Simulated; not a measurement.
# The crystal structure of Ta₄GaSe₈

Ta₄GaSe₈, cubic, space group F4̄3m (No. 216); a = 10.337 Å. This is the relaxed structure, by PBEsol.

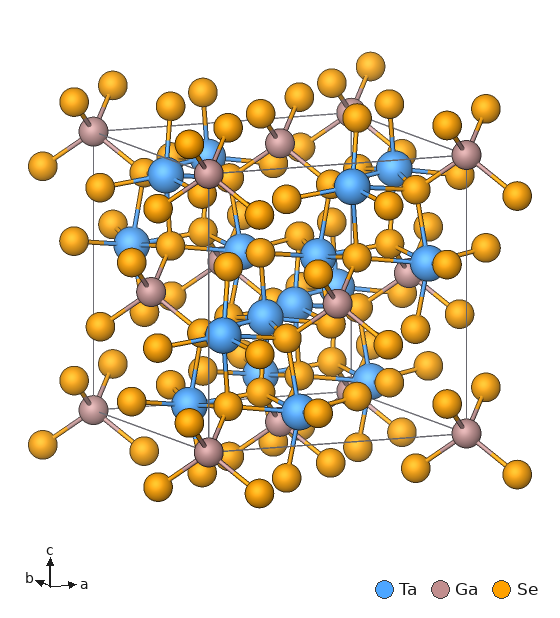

Thin lines mark the conventional cell. Atoms beyond the cell are drawn where they complete the neighbours of those inside.

**How many Se atoms surround each Ta, and how far away?** Six Se, three at 2.52 Å and three at 2.75 Å.

**How many Se atoms surround each Ga, and how are they arranged?** Four Se, at the corners of a regular tetrahedron, 2.43 Å away.

The run (cell relaxation, PBEsol, Ta4GaSe8, 13 atoms, k-mesh 6×6×6, cutoff 420 eV) took 100 s on 4 threads of Arm Neoverse V1, shared host.
